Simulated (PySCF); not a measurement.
## Run report: BeHg (charge +1), single-point calculation

The run: single-point calculation of BeHg, charge +1, multiplicity 2. Method and program: UKS-bhandhlyp/def2-svpd, tda (PySCF 2.14.0).

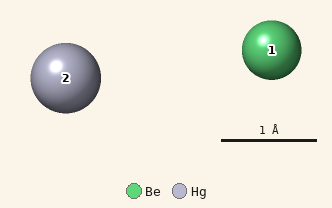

Fig. 1: The structure as given in the input (ball-and-stick view, seen at a tilt; atoms are numbered from 1 in the order of the input).

**Input file**
```python
from pyscf import gto, dft, tdscf

mol = gto.M(
    atom='Be 0 0 0; Hg 0 0 2.335',
    basis='def2-svpd',
    ecp={'Hg': 'def2-svpd'},
    charge=1,
    spin=1,
    symmetry=True,
    verbose=4,
)
mf = dft.UKS(mol, xc='bhandhlyp')
mf.kernel()
td = tdscf.TDA(mf)
td.nstates = 8
td.kernel()
td.analyze(verbose=3)
mf.dip_moment()
print('orbital energies (hartree):', [e[max(0, n-3):n+3].round(4) for e, n in zip(mf.mo_energy, mol.nelec)])
```

Machine: 1 CPU thread, shared host.

Command:
```bash
OMP_NUM_THREADS=1 python input.py
```

**The program's output**
```
PySCF version 2.14.0

[INPUT] verbose = 4
[INPUT] num. atoms = 2
[INPUT] num. electrons = 23
[INPUT] charge = 1
[INPUT] spin (= nelec alpha-beta = 2S) = 1
[INPUT] symmetry True subgroup None
[INPUT] Mole.unit = angstrom
[INPUT] Symbol           X                Y                Z      unit          X                Y                Z       unit  Magmom
[INPUT]  1 Be     0.000000000000   0.000000000000   0.000000000000 AA    0.000000000000   0.000000000000   0.000000000000 Bohr   0.0
[INPUT]  2 Hg     0.000000000000   0.000000000000   2.335000000000 AA    0.000000000000   0.000000000000   4.412510500859 Bohr   0.0

nuclear repulsion = 18.1302684683512
point group symmetry = Coov
symmetry origin: [0.         0.         4.20239095]
symmetry axis x: [1. 0. 0.]
symmetry axis y: [0. 1. 0.]
symmetry axis z: [0. 0. 1.]
num. orbitals of irrep A1 = 19
num. orbitals of irrep E1x = 10
num. orbitals of irrep E1y = 10
num. orbitals of irrep E2x = 3
num. orbitals of irrep E2y = 3
num. orbitals of irrep E3x = 1
num. orbitals of irrep E3y = 1
number of shells = 19
number of NR pGTOs = 82
number of NR cGTOs = 47
basis = def2-svpd
ecp = {'Hg': 'def2-svpd'}

******** <class 'pyscf.dft.uks_symm.SymAdaptedUKS'> ********
method = SymAdaptedUKS
initial guess = minao
damping factor = 0
level_shift factor = 0
DIIS = <class 'pyscf.scf.diis.CDIIS'>
diis_start_cycle = 1
diis_space = 8
diis_damp = 0
SCF conv_tol = 1e-09
SCF conv_tol_grad = None
SCF max_cycles = 50
direct_scf = True
direct_scf_tol = 1e-13
number electrons alpha = 12  beta = 11
XC library pyscf.dft.libxc version 7.0.0
    S. Lehtola, C. Steigemann, M. J.T. Oliveira, and M. A.L. Marques.,  SoftwareX 7, 1–5 (2018)
XC functionals = bhandhlyp
    A. D. Becke.,  J. Chem. Phys. 98, 1372 (1993)
    Defined through Gaussian implementation.
radial grids:
    Treutler-Ahlrichs [JCP 102, 346 (1995); DOI:10.1063/1.469408] (M4) radial grids

becke partition: Becke, JCP 88, 2547 (1988); DOI:10.1063/1.454033
pruning grids: <function nwchem_prune>
grids dens level: 3
symmetrized grids: True
atomic radii adjust function: <function treutler_atomic_radii_adjust>
small_rho_cutoff = 0
Freeze 0 electrons in irreps []
    23 free electrons in irreps A1 E1x E1y E2x E2y E3x E3y
Set gradient conv threshold to 3.16228e-05
tot grids = 37472
init E= -156.271359847521
alpha HOMO (A1) = -0.617303221159767  LUMO (E1x) = -0.484656246211682
beta  HOMO (A1) = -1.00865911270679  LUMO (A1) = -0.617303221159766

WARN: HOMO -0.617303221159767 >= LUMO -0.617303221159766

WARN: alpha-A1 HOMO -0.617303221159767 > system LUMO -0.617303221159766

WARN: beta-A1 LUMO -0.617303221159766 < system HOMO -0.617303221159767

cycle= 1 E= -167.116288937768  delta_E= -10.8  |g|= 1.09  |ddm|= 11.3
alpha HOMO (E2x) = -0.29456615262523  LUMO (E1x) = -0.26506316457937
beta  HOMO (E2x) = -0.292176521103296  LUMO (E2x) = -0.292176521103296

WARN: HOMO -0.292176521103296 >= LUMO -0.292176521103296

WARN: beta-E2x HOMO -0.292176521103296 > system LUMO -0.292176521103296

cycle= 2 E= -161.432027616707  delta_E= 5.68  |g|=  3.6  |ddm|=  4.3
alpha HOMO (A1) = -0.406789636684129  LUMO (E1x) = -0.240457184869943
beta  HOMO (A1) = -0.553252003860209  LUMO (A1) = -0.317219453501226
  HOMO = -0.406789636684  LUMO = -0.317219453501  gap/eV = 2.43733
cycle= 3 E= -167.71589567521  delta_E= -6.28  |g|= 0.165  |ddm|=  2.7
alpha HOMO (A1) = -0.450540343676233  LUMO (E1x) = -0.288471479466944
beta  HOMO (A1) = -0.56375024332421  LUMO (A1) = -0.354132298279028
  HOMO = -0.450540343676  LUMO = -0.354132298279  gap/eV = 2.62340
cycle= 4 E= -167.744664165313  delta_E= -0.0288  |g|= 0.156  |ddm|= 0.735
alpha HOMO (A1) = -0.454172342697245  LUMO (E1x) = -0.262456123407373
beta  HOMO (A1) = -0.564802503233024  LUMO (A1) = -0.321684775178569
  HOMO = -0.454172342697  LUMO = -0.321684775179  gap/eV = 3.60517
cycle= 5 E= -167.755564000121  delta_E= -0.0109  |g|= 0.0411  |ddm|= 0.126
alpha HOMO (A1) = -0.459095069231424  LUMO (E1x) = -0.252312001802594
beta  HOMO (A1) = -0.57997129136164  LUMO (A1) = -0.306863561200999
  HOMO = -0.459095069231  LUMO = -0.306863561201  gap/eV = 4.14243
cycle= 6 E= -167.757848002295  delta_E= -0.00228  |g|= 0.0135  |ddm|= 0.107
alpha HOMO (A1) = -0.46258182287689  LUMO (E1x) = -0.251275736641505
beta  HOMO (A1) = -0.586804374434081  LUMO (A1) = -0.303849996915786
  HOMO = -0.462581822877  LUMO = -0.303849996916  gap/eV = 4.31931
cycle= 7 E= -167.758341226343  delta_E= -0.000493  |g|= 0.00231  |ddm|= 0.0695
alpha HOMO (A1) = -0.462466715506814  LUMO (E1x) = -0.250773651682634
beta  HOMO (A1) = -0.587000619643831  LUMO (A1) = -0.30290495444903
  HOMO = -0.462466715507  LUMO = -0.302904954449  gap/eV = 4.34190
cycle= 8 E= -167.758368758284  delta_E= -2.75e-05  |g|= 0.000594  |ddm|= 0.0181
alpha HOMO (A1) = -0.462487608416003  LUMO (E1x) = -0.250769913830184
beta  HOMO (A1) = -0.587191609219395  LUMO (A1) = -0.302842641315832
  HOMO = -0.462487608416  LUMO = -0.302842641316  gap/eV = 4.34416
cycle= 9 E= -167.758370857427  delta_E= -2.1e-06  |g|= 0.0003  |ddm|= 0.00557
alpha HOMO (A1) = -0.462459761266393  LUMO (E1x) = -0.250751693747908
beta  HOMO (A1) = -0.587201444018338  LUMO (A1) = -0.302839434624526
  HOMO = -0.462459761266  LUMO = -0.302839434625  gap/eV = 4.34349
cycle= 10 E= -167.758371282551  delta_E= -4.25e-07  |g|= 6.82e-05  |ddm|= 0.00297
alpha HOMO (A1) = -0.462474895426954  LUMO (E1x) = -0.250753233176684
beta  HOMO (A1) = -0.587214102769567  LUMO (A1) = -0.302845594475697
  HOMO = -0.462474895427  LUMO = -0.302845594476  gap/eV = 4.34373
cycle= 11 E= -167.758371300629  delta_E= -1.81e-08  |g|= 9.12e-06  |ddm|= 0.000677
alpha HOMO (A1) = -0.462469561423573  LUMO (E1x) = -0.250752815261141
beta  HOMO (A1) = -0.587208402888667  LUMO (A1) = -0.30284537443236
  HOMO = -0.462469561424  LUMO = -0.302845374432  gap/eV = 4.34360
cycle= 12 E= -167.758371300738  delta_E= -1.08e-10  |g|= 1.59e-06  |ddm|= 4.24e-05
```

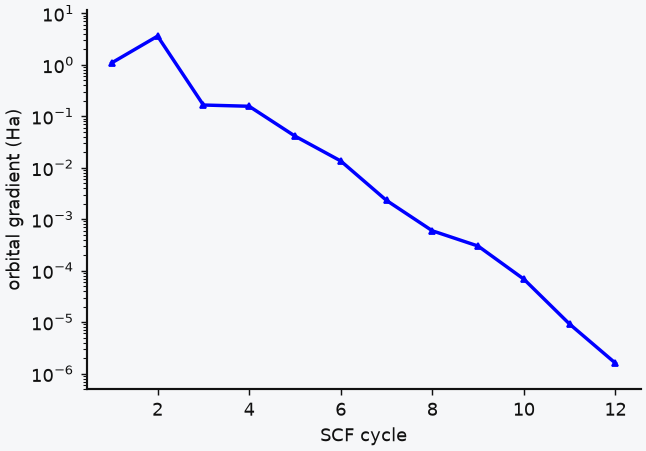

Fig. 2: Convergence of the self-consistent field: orbital gradient against the SCF cycle. The residual comes down, with one marked jump up, by a factor of about 3, at step 2.

```
alpha HOMO (A1) = -0.462469749385152  LUMO (E1x) = -0.250752984767642
beta  HOMO (A1) = -0.587208131086397  LUMO (A1) = -0.302845452968786
  HOMO = -0.462469749385  LUMO = -0.302845452969  gap/eV = 4.34360
Extra cycle  E= -167.758371300741  delta_E= -3.07e-12  |g|= 8.93e-07  |ddm|= 4.78e-06
converged SCF energy = -167.758371300741  <S^2> = 0.76110363  2S+1 = 2.011073

******** <class 'pyscf.tdscf.uks.TDA'> for <class 'pyscf.dft.uks_symm.SymAdaptedUKS'> ********
nstates = 8
deg_eia_thresh = 1.000e-03
wfnsym = None
conv_tol = 1e-05
eigh lindep = 1e-12
eigh level_shift = 0
eigh max_cycle = 100

Excitation energies (eV)
[2.45286113 2.45286113 3.17409211 4.93084753 5.48822188 5.48822188
 6.36927624 6.36927624]

** Excitation energies and oscillator strengths **
Excited State   1:  E1y      2.45286 eV    505.47 nm  f=0.0217
Excited State   2:  E1x      2.45286 eV    505.47 nm  f=0.0217
Excited State   3:   A1      3.17409 eV    390.61 nm  f=0.2071
Excited State   4:   A1      4.93085 eV    251.45 nm  f=0.3875
Excited State   5:  E1y      5.48822 eV    225.91 nm  f=0.0281
Excited State   6:  E1x      5.48822 eV    225.91 nm  f=0.0281
Excited State   7:  E1x      6.36928 eV    194.66 nm  f=0.0277
Excited State   8:  E1y      6.36928 eV    194.66 nm  f=0.0277

WARN: System has nonzero charge 1; the dipole moment is origin-dependent.
Location of origin: [0. 0. 0.]

Dipole moment(X, Y, Z, Debye):  0.00000,  0.00000,  6.50570
orbital energies (hartree): [array([-0.7554, -0.6009, -0.4625, -0.2508, -0.2508, -0.2483]), array([-0.7533, -0.7533, -0.5872, -0.3028, -0.2341, -0.2341])]
```

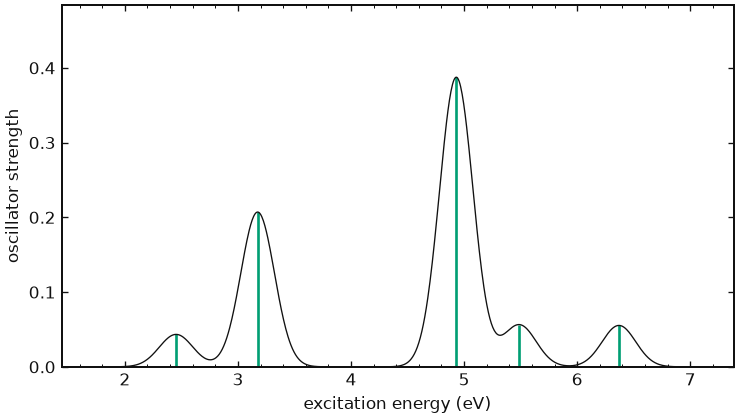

Fig. 3: Computed excitations as sticks (degenerate states added up, dark ones marked on the axis), with a Gaussian envelope of 0.35 eV full width at half maximum, scaled to the tallest. Of the 8 states the lowest lies at 2.45 eV (f = 0.022); the strongest line is at 4.93 eV, or 251 nm (f = 0.388).

**Summary**

```json
{"quantity": "outcome", "value": "converged"}
{"quantity": "SCF energy", "value": "−167.758371 hartree"}
{"quantity": "⟨S²⟩", "value": "0.761"}
{"quantity": "wall time", "value": "19 s"}
```

Hardware: one thread of Arm Neoverse V1. The machine was shared with other jobs.
